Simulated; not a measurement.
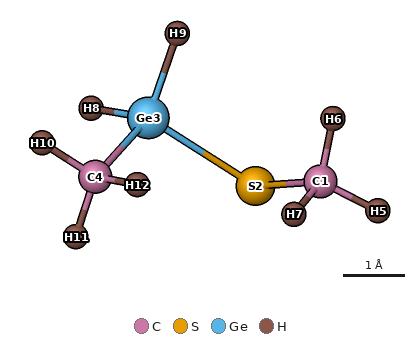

**Figure 1.** The input geometry (ball-and-stick view, seen at a tilt; atoms are numbered from 1 in the order of the input). Sticks mark near contacts. Bond lengths as drawn: C–Ge 1.95 Å, C–H 1.09 Å, C–S 1.81 Å, Ge–H 1.54 Å and Ge–S 2.22 Å.

Molecular dynamics, with input and output: C2H8GeS

- system: C2H8GeS, SMILES C[S][GeH2][CH3]
- method: RKS PBE-d3bj/def2-SVP

The geometry comes from this level: PBE0-D4/def2-TZVP. Figures and captions count atoms from 1; the log counts them from 0 in places.

**What the program printed**
```
Functional definition: PBE
  name "PBE"
  cite "Perdew, Burke & Ernzerhof, Phys. Rev. Lett. 77, 3865 (1996) doi:10.1103/PhysRevLett.77.3865"
  parent pbe
  parameter kappa = 0.804
  parameter beta = 0.06672455060314922
  exchange = pbe_x(kappa = kappa, mu = beta*pi^2/3)
  correlation = pbe_c(beta = beta)
1336 factors; their error is unknown
mean field evaluation 1: about -69518.5374 eV, gradient 7.0e1 eV
mean field evaluation 2: about -69500.3438 eV, gradient 1.0e2 eV
mean field evaluation 4: about -69530.0359 eV, gradient 4.4e0 eV
mean field evaluation 8: about -69530.0901 eV, gradient 3.1e-1 eV
mean field evaluation 16: about -69530.0200 eV, gradient 7.3e-4 eV
mean field -69530.02004620 eV, -2555.1811075575 hartree, gradient 4.4e-5 eV, S^2 0.000000; 0 other end points of the search recorded, 0 dependent functions left out
the calculation of the forces begins
reference -69530.02008385 eV, -2555.1811089410 hartree; 34, 34 occupied and 84, 84 virtual orbitals, 1336 factors
md step     0: t =     0.00 fs  T =  1500.0 K  F+E_penalty+E_count = -69530.28726499 eV  E_kin = 1.938900 eV  conserved = -69528.34836501 eV  (28 SCF iters)
these checks for a lower state are left out or cut short: starts, cluster_reference, orbital_swaps, neighbouring_geometries, increment
1336 factors; their error is unknown
mean field -69529.84774641 eV, -2555.1747756571 hartree, gradient 1.7e-5 eV, S^2 0.000000; 0 other end points of the search recorded, 0 dependent functions left out
[... from here on the field's lines of each further geometry are left out, up to the last ...]
md step     1: t =     1.00 fs  T =  1378.3 K  F+E_penalty+E_count = -69530.11355749 eV  E_kin = 1.781546 eV  conserved = -69528.33201533 eV  (27 SCF iters, 3 dispersion substeps)
md step     2: t =     2.00 fs  T =  1081.6 K  F+E_penalty+E_count = -69529.70905786 eV  E_kin = 1.398034 eV  conserved = -69528.31105982 eV  (28 SCF iters, 3 dispersion substeps)
md step     3: t =     3.00 fs  T =   824.5 K  F+E_penalty+E_count = -69529.37324469 eV  E_kin = 1.065778 eV  conserved = -69528.30759308 eV  (29 SCF iters, 3 dispersion substeps)
md step     4: t =     4.00 fs  T =   669.9 K  F+E_penalty+E_count = -69529.17614351 eV  E_kin = 0.865937 eV  conserved = -69528.31048968 eV  (30 SCF iters, 3 dispersion substeps)
md step     5: t =     5.00 fs  T =   591.2 K  F+E_penalty+E_count = -69529.07486560 eV  E_kin = 0.764185 eV  conserved = -69528.31118586 eV  (30 SCF iters, 3 dispersion substeps)
md step     6: t =     6.00 fs  T =   564.4 K  F+E_penalty+E_count = -69529.04320519 eV  E_kin = 0.729576 eV  conserved = -69528.31442863 eV  (28 SCF iters, 3 dispersion substeps)
md step     7: t =     7.00 fs  T =   554.3 K  F+E_penalty+E_count = -69529.03305798 eV  E_kin = 0.716524 eV  conserved = -69528.31770897 eV  (29 SCF iters, 3 dispersion substeps)
md step     8: t =     8.00 fs  T =   549.3 K  F+E_penalty+E_count = -69529.01898238 eV  E_kin = 0.710028 eV  conserved = -69528.31059002 eV  (28 SCF iters, 3 dispersion substeps)
md step     9: t =     9.00 fs  T =   628.7 K  F+E_penalty+E_count = -69529.11541431 eV  E_kin = 0.812689 eV  conserved = -69528.30494941 eV  (28 SCF iters, 3 dispersion substeps)
md step    10: t =    10.00 fs  T =   826.5 K  F+E_penalty+E_count = -69529.38840304 eV  E_kin = 1.068378 eV  conserved = -69528.32308638 eV  (27 SCF iters, 3 dispersion substeps)
md step    11: t =    11.00 fs  T =   970.3 K  F+E_penalty+E_count = -69529.59013634 eV  E_kin = 1.254229 eV  conserved = -69528.34010748 eV  (27 SCF iters, 3 dispersion substeps)
md step    12: t =    12.00 fs  T =   901.7 K  F+E_penalty+E_count = -69529.49002374 eV  E_kin = 1.165530 eV  conserved = -69528.32996779 eV  (27 SCF iters, 3 dispersion substeps)
md step    13: t =    13.00 fs  T =   729.4 K  F+E_penalty+E_count = -69529.24263173 eV  E_kin = 0.942837 eV  conserved = -69528.30646399 eV  (29 SCF iters, 3 dispersion substeps)
md step    14: t =    14.00 fs  T =   692.4 K  F+E_penalty+E_count = -69529.18911082 eV  E_kin = 0.894935 eV  conserved = -69528.30198228 eV  (29 SCF iters, 3 dispersion substeps)
md step    15: t =    15.00 fs  T =   847.4 K  F+E_penalty+E_count = -69529.40352987 eV  E_kin = 1.095395 eV  conserved = -69528.31728132 eV  (30 SCF iters, 3 dispersion substeps)
md step    16: t =    16.00 fs  T =  1044.3 K  F+E_penalty+E_count = -69529.66725574 eV  E_kin = 1.349823 eV  conserved = -69528.32833345 eV  (29 SCF iters, 3 dispersion substeps)
md step    17: t =    17.00 fs  T =  1140.7 K  F+E_penalty+E_count = -69529.79121424 eV  E_kin = 1.474463 eV  conserved = -69528.32976772 eV  (28 SCF iters, 3 dispersion substeps)
md step    18: t =    18.00 fs  T =  1099.2 K  F+E_penalty+E_count = -69529.73050748 eV  E_kin = 1.420801 eV  conserved = -69528.32496691 eV  (29 SCF iters, 3 dispersion substeps)
md step    19: t =    19.00 fs  T =   976.4 K  F+E_penalty+E_count = -69529.55783640 eV  E_kin = 1.262076 eV  conserved = -69528.31317614 eV  (30 SCF iters, 3 dispersion substeps)
the calculation of the forces begins
reference -69529.18345005 eV, -2555.1503632162 hartree; 34, 34 occupied and 84, 84 virtual orbitals, 1336 factors
1336 factors; their error is unknown
mean field evaluation 192: about -69529.1834 eV, gradient 7.3e-2 eV
mean field -69529.18341099 eV, -2555.1503617808 hartree, gradient 1.7e-5 eV, S^2 0.000000; 1 other end points of the search recorded, 0 dependent functions left out
the calculation of the forces begins
reference -69529.18345005 eV, -2555.1503632162 hartree; 34, 34 occupied and 84, 84 virtual orbitals, 1336 factors
md step    20: t =    20.00 fs  T =   890.0 K  F+E_penalty+E_count = -69529.44010253 eV  E_kin = 1.150468 eV  conserved = -69528.30907590 eV  (30 SCF iters, 3 dispersion substeps)
```

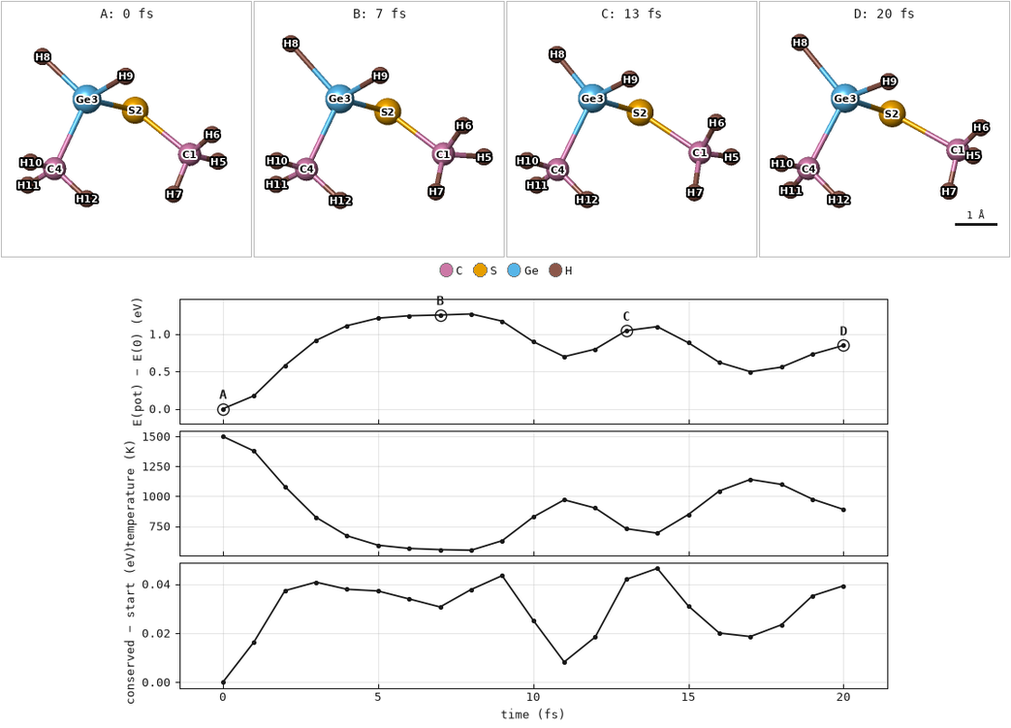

**Figure 2.** Frames of the molecular dynamics (ball-and-stick, seen at a tilt) above the curves, on which the letters mark them. The trajectory kept here has 21 frames over 20 fs. The temperature starts at 1500 K, ranges from 549 to 1500 K and averages 920 K over the second half. The potential energy ends 0.847 eV above its first value. The conserved quantity stays within 0.046 eV. After an unweighted best fit of the last frame on the first, the root-mean-square displacement is 0.25 Å.

```
Total energy: -69529.44014159 eV, -2555.1597964564 hartree
Atom 0 at     0.341454     2.262139     0.320101 Å, force    -0.312017     0.184460    -3.450630 eV/Å
Atom 1 at    -0.666923     1.330171    -0.978739 Å, force     0.002063     0.389532     0.185928 eV/Å
Atom 2 at    -1.083246    -0.685831    -0.131041 Å, force    -1.034308    -0.911670     0.533021 eV/Å
Atom 3 at     0.562686    -1.806421    -0.328320 Å, force     1.635089     3.563297    -1.431759 eV/Å
Atom 4 at     0.481387     3.187925    -0.319555 Å, force    -0.344320    -0.114545     1.248460 eV/Å
Atom 5 at    -0.143817     2.303686     1.260248 Å, force    -0.858223     0.537074     1.379054 eV/Å
Atom 6 at     1.325479     1.856114     0.381859 Å, force     1.270890    -0.836466     0.322447 eV/Å
Atom 7 at    -2.520218    -1.336413    -0.928949 Å, force     1.813173     0.786452     0.884427 eV/Å
Atom 8 at    -1.381017    -0.528945     1.473588 Å, force     0.045980    -0.105830    -0.985914 eV/Å
Atom 9 at     0.412836    -2.794073    -0.071137 Å, force    -0.628515    -3.087479     0.156309 eV/Å
Atom 10 at     1.035418    -1.606996    -1.384393 Å, force    -0.909291    -0.687580     1.498056 eV/Å
Atom 11 at     1.374085    -1.490189     0.397940 Å, force    -0.680521     0.282754    -0.339401 eV/Å
Dipole moment:     0.307411    -0.052716     0.230867 e Å
```

**Trajectory as extended XYZ (Å, eV, eV/Å), 8 of the 21 frames kept, from step=0 to step=20**
```
12
Properties=species:S:1:pos:R:3:forces:R:3 step=0 time_fs=0.0 energy=-69530.28727 temperature=1500.0
C     0.4042    2.0195    0.2619   -0.1426  -0.1082  -0.1332
S    -0.7550    1.3683   -0.9714   -0.2633   0.1782  -0.4788
Ge   -1.0626   -0.6686   -0.1469   -0.0355  -0.0950   0.0534
C     0.5829   -1.7153   -0.2191   -0.2666   0.1379   0.0188
H     0.5986    3.0580   -0.0060    0.1104   0.5444  -0.1305
H    -0.0277    1.9927    1.2631   -0.1948   0.0018   0.5654
H     1.3494    1.4765    0.2516    0.5357  -0.2737   0.0308
H    -2.1653   -1.2957   -1.0155   -0.1578  -0.0875  -0.1341
H    -1.5431   -0.5381    1.3143   -0.0731   0.0028   0.2312
H     0.4061   -2.7181    0.1743   -0.0871  -0.5159   0.2032
H     0.9270   -1.7924   -1.2507    0.1757  -0.0345  -0.5342
H     1.3626   -1.2419    0.3786    0.3989   0.2498   0.3081
12
Properties=species:S:1:pos:R:3:forces:R:3 step=3 time_fs=3.0 energy=-69529.37324 temperature=824.5
C     0.4021    2.0584    0.2138    0.1726  -0.9869   3.8937
S    -0.7392    1.3582   -0.9580   -0.4017   0.5067  -1.4948
Ge   -1.0642   -0.6682   -0.1470   -1.8623  -1.2124   0.3862
C     0.5954   -1.7151   -0.2324   -2.1060  -2.7177   1.9458
H     0.5500    3.1494    0.1768    0.2803   0.1169  -0.9676
H    -0.1813    2.0499    1.2531    1.1842  -0.3184  -1.3421
H     1.3985    1.4629    0.3900   -1.3634   1.0758  -0.4827
H    -2.3941   -1.4158   -1.0352    1.6814   0.9761   0.9311
H    -1.5659   -0.5454    1.4008    0.3096  -0.0544  -0.8429
H     0.3569   -2.8578    0.0919    0.5629   2.3787  -0.2186
H     0.8789   -1.8206   -1.2326    0.8738   0.0982  -2.2913
H     1.3560   -1.2511    0.3801    0.6685   0.1374   0.4832
12
Properties=species:S:1:pos:R:3:forces:R:3 step=6 time_fs=6.0 energy=-69529.04320 temperature=564.4
C     0.4008    2.0916    0.1920   -0.1683   0.9842   4.1002
S    -0.7245    1.3495   -0.9485   -0.5068   0.6158  -2.2274
Ge   -1.0679   -0.6693   -0.1467   -1.9123  -1.4543   0.7504
C     0.5952   -1.7324   -0.2352    0.0976  -0.9463  -1.6086
H     0.5240    3.2447    0.2769    0.1454  -1.3914  -1.4327
H    -0.2434    2.0817    1.1457    0.8966  -0.3740  -0.2764
H     1.3478    1.5298    0.4888   -0.5905   0.6105  -0.7156
H    -2.4876   -1.4573   -0.9813    1.9514   1.1292   0.8517
H    -1.5642   -0.5570    1.4211    0.3731  -0.0338  -0.9506
H     0.3509   -2.8183   -0.0032    0.3437   0.8770   0.4701
H     0.8931   -1.8359   -1.3643   -0.0926   0.6324   1.6512
H     1.3958   -1.2539    0.4135   -0.5373  -0.6492  -0.6122
12
Properties=species:S:1:pos:R:3:forces:R:3 step=9 time_fs=9.0 energy=-69529.11541 temperature=628.7
C     0.3978    2.1312    0.1974   -1.1587   1.1926   0.8681
S    -0.7111    1.3424   -0.9450   -0.4190   0.6229  -2.4738
Ge   -1.0739   -0.6721   -0.1456   -0.9097  -1.3005   0.6063
C     0.5950   -1.7541   -0.2482    0.8281   3.1990  -2.6291
H     0.5118    3.2386    0.2572    0.1829  -0.1409  -1.3973
H    -0.2420    2.0826    1.0294   -0.9671  -0.2131   2.4362
H     1.2629    1.6391    0.5336    2.0632  -1.0384  -0.0569
H    -2.4169   -1.4037   -0.8561    1.4064   0.8368   0.3104
H    -1.5319   -0.5710    1.3650    0.1871   0.0562  -0.1742
H     0.3669   -2.7332   -0.0551   -0.5934  -3.2633   1.2529
H     0.9057   -1.8017   -1.3819   -0.1726   0.4871   1.7404
H     1.3987   -1.3054    0.4029   -0.4471  -0.4384  -0.4832
12
Properties=species:S:1:pos:R:3:forces:R:3 step=11 time_fs=11.0 energy=-69529.59014 temperature=970.3
C     0.3917    2.1621    0.2068   -1.1988  -1.2359   1.5663
S    -0.7028    1.3386   -0.9464   -0.2678   0.6168  -2.3340
Ge   -1.0785   -0.6748   -0.1444    1.1436  -0.4977   0.7525
C     0.5976   -1.7586   -0.2668   -1.3065   0.1622  -0.4677
H     0.5120    3.2198    0.1767    0.2109   1.4473  -1.1407
H    -0.2717    2.0726    1.0472   -0.3025   0.1784   1.6287
H     1.2841    1.6750    0.5546    1.2341  -0.6232  -0.3371
H    -2.3010   -1.3271   -0.7556   -0.3339  -0.0986  -0.7430
H    -1.5002   -0.5782    1.3149   -0.0170   0.1650   0.7588
H     0.3572   -2.7979   -0.0363   -0.0036  -0.5147   0.4176
H     0.9066   -1.7546   -1.3116    0.3532   0.1770  -0.5476
H     1.3786   -1.3622    0.3720    0.4883   0.2236   0.4462
12
Properties=species:S:1:pos:R:3:forces:R:3 step=14 time_fs=14.0 energy=-69529.18911 temperature=692.4
C     0.3761    2.2007    0.2322   -0.3199  -1.3356   2.9611
S    -0.6909    1.3343   -0.9535   -0.0182   0.5790  -1.6780
Ge   -1.0837   -0.6790   -0.1417    4.7685   1.2200   1.9091
C     0.5923   -1.7666   -0.2942   -2.1661  -2.2966   2.1598
H     0.5244    3.2778   -0.0198   -0.1736  -0.4435  -0.1318
H    -0.3185    2.0779    1.1648    1.4037   0.8944  -0.7891
H     1.3781    1.6981    0.5550   -1.1989   0.6176  -0.8949
H    -2.1922   -1.2406   -0.6787   -3.8006  -1.8765  -2.4984
H    -1.4550   -0.5762    1.3008   -0.1176   0.2396   1.3041
H     0.3477   -2.9067    0.0102    0.5387   2.1596  -0.8040
H     0.9420   -1.6731   -1.2776    0.6884  -0.1605  -2.1913
H     1.3857   -1.4291    0.3624    0.3956   0.4026   0.6534
12
Properties=species:S:1:pos:R:3:forces:R:3 step=17 time_fs=17.0 energy=-69529.79121 temperature=1140.7
C     0.3579    2.2303    0.2765    0.3556   0.4142  -0.0249
S    -0.6790    1.3315   -0.9651    0.0864   0.5325  -0.7470
Ge   -1.0841   -0.6823   -0.1370    0.8713  -0.3466   0.9890
C     0.5739   -1.7884   -0.3096    1.2203   0.3684  -0.5635
H     0.5228    3.3062   -0.2239   -0.4965  -1.9407   1.3835
H    -0.2602    2.1548    1.2316    0.7791   0.8542  -0.6403
H     1.3868    1.7644    0.4853   -1.0034   0.3830  -0.4109
H    -2.3438   -1.2819   -0.7823   -0.0280  -0.0172  -0.3766
H    -1.4182   -0.5554    1.3853    0.0125   0.0639   0.0043
H     0.3786   -2.8557   -0.0042    0.0787   0.3943  -0.7052
H     1.0203   -1.6092   -1.3876   -0.8598  -0.7752   1.6410
H     1.4174   -1.4646    0.3987   -1.0162   0.0692  -0.5492
12
Properties=species:S:1:pos:R:3:forces:R:3 step=20 time_fs=20.0 energy=-69529.44010 temperature=890.0
C     0.3415    2.2621    0.3201   -0.3120   0.1845  -3.4506
S    -0.6669    1.3302   -0.9787    0.0021   0.3895   0.1859
Ge   -1.0832   -0.6858   -0.1310   -1.0343  -0.9117   0.5330
C     0.5627   -1.8064   -0.3283    1.6351   3.5633  -1.4318
H     0.4814    3.1879   -0.3196   -0.3443  -0.1145   1.2485
H    -0.1438    2.3037    1.2602   -0.8582   0.5371   1.3791
H     1.3255    1.8561    0.3819    1.2709  -0.8365   0.3224
H    -2.5202   -1.3364   -0.9289    1.8132   0.7865   0.8844
H    -1.3810   -0.5289    1.4736    0.0460  -0.1058  -0.9859
H     0.4128   -2.7941   -0.0711   -0.6285  -3.0875   0.1563
H     1.0354   -1.6070   -1.3844   -0.9093  -0.6876   1.4981
H     1.3741   -1.4902    0.3979   -0.6805   0.2828  -0.3394
```

This output came from the following input.

**The input**
```yaml
crystal:
  periodic: [false, false, false]
  atoms:
    - {symbol: C, position_ang: [0.404158, 2.019475, 0.261878]}
    - {symbol: S, position_ang: [-0.755003, 1.368297, -0.971437]}
    - {symbol: Ge, position_ang: [-1.062565, -0.668569, -0.146857]}
    - {symbol: C, position_ang: [0.582889, -1.715349, -0.219142]}
    - {symbol: H, position_ang: [0.598587, 3.058032, -0.005994]}
    - {symbol: H, position_ang: [-0.027715, 1.992676, 1.263081]}
    - {symbol: H, position_ang: [1.349436, 1.476509, 0.251643]}
    - {symbol: H, position_ang: [-2.165334, -1.295653, -1.015522]}
    - {symbol: H, position_ang: [-1.543136, -0.538092, 1.314331]}
    - {symbol: H, position_ang: [0.406101, -2.718145, 0.174290]}
    - {symbol: H, position_ang: [0.926972, -1.792417, -1.250703]}
    - {symbol: H, position_ang: [1.362610, -1.241864, 0.378633]}
basis:
  gaussian: {orbitals: def2-SVP}
hamiltonian: {xc: {name: PBE}, dispersion: d3bj}
md: {timestep: 1 fs, n_steps: 20, ensemble: nvt_nose_hoover, temperature: 1500, initial_velocities: maxwell_boltzmann, seed: 995}
```

Command:
```bash
dft run in.yaml --threads 4 --pin off --events-out ev --progress --plain --max-ram 10444MiB
```

**Key numbers**

| quantity | value |
| --- | --- |
| outcome | finished |
| mean temperature over the second half | 920 K |
| trajectory | 20 steps, 20 fs |
| ensemble | nvt_nose_hoover |
| temperature in the input | 1500 K |
| time step | 1 fs |
| potential energy (last step) | −69529.4401 eV |
| mean-field energy (last step) | −69529.1835 eV |
| dispersion energy (last step) | −0.2567 eV |
| SCF solution under orbital rotations (last step) | stable |
| largest force (length of the vector) (last step) | 4.174 eV/Å |
| dipole moment (last step) | 1.86 D |
| hardware | 4 threads of AMD EPYC, 15 GiB of memory available, shared host |
| wall time | 12 s (CPU time 41 s) |
| peak memory | 0.48 GiB |

**Notes**

So short a trajectory is not equilibrated. The temperature stays far from the 1500 K of the thermostat over the second half: the run isn't equilibrated.
